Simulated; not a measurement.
# Electron bands of TaS₂

TaS₂ in the orthorhombic space group Cmcm, with a = 3.339 Å, b = 5.784 Å and c = 23.485 Å. The plot shows bands taken from an LDA calculation by the program (a plane-wave cutoff of 420 eV and 12 × 12 × 2 k-points). Dots are the computed points. Zero is the Fermi level.

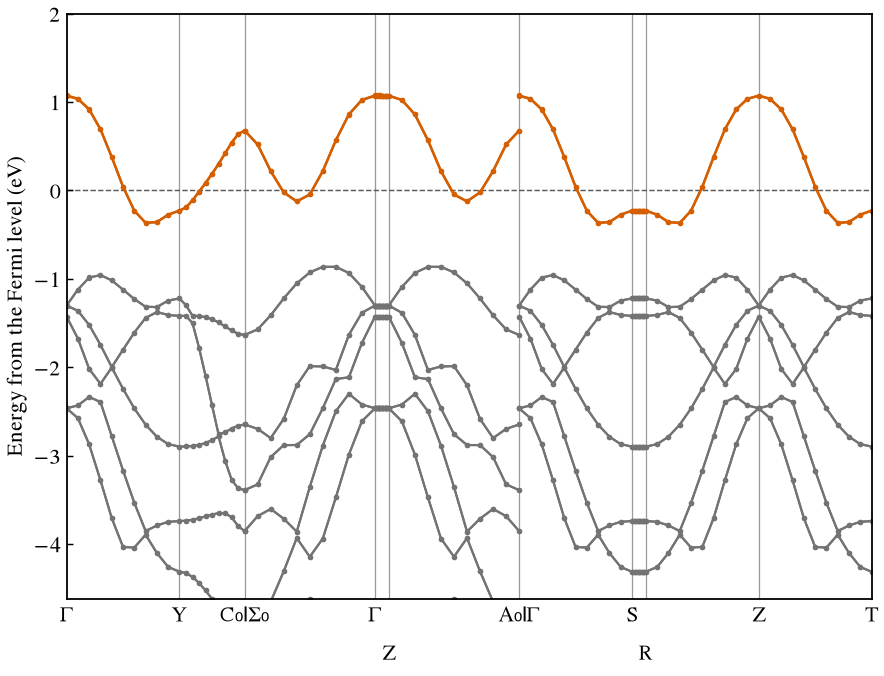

Two bands cross the Fermi level on these lines, so there is no gap. The lowest of them runs from −0.37 eV between S and Γ (about 30 % of the way from S) to 1.07 eV at Z. Spin–orbit coupling is left out; with Ta in the crystal it would split and shift some of these bands, gaps included. This is not the usual form of TaS₂, which has the space group P6₃/mmc.

The run (SCF and bands, LDA, TaS2, 6 atoms, k-mesh 12×12×2, cutoff 420 eV) took 31 s on 4 threads of Arm Neoverse V1, shared host.
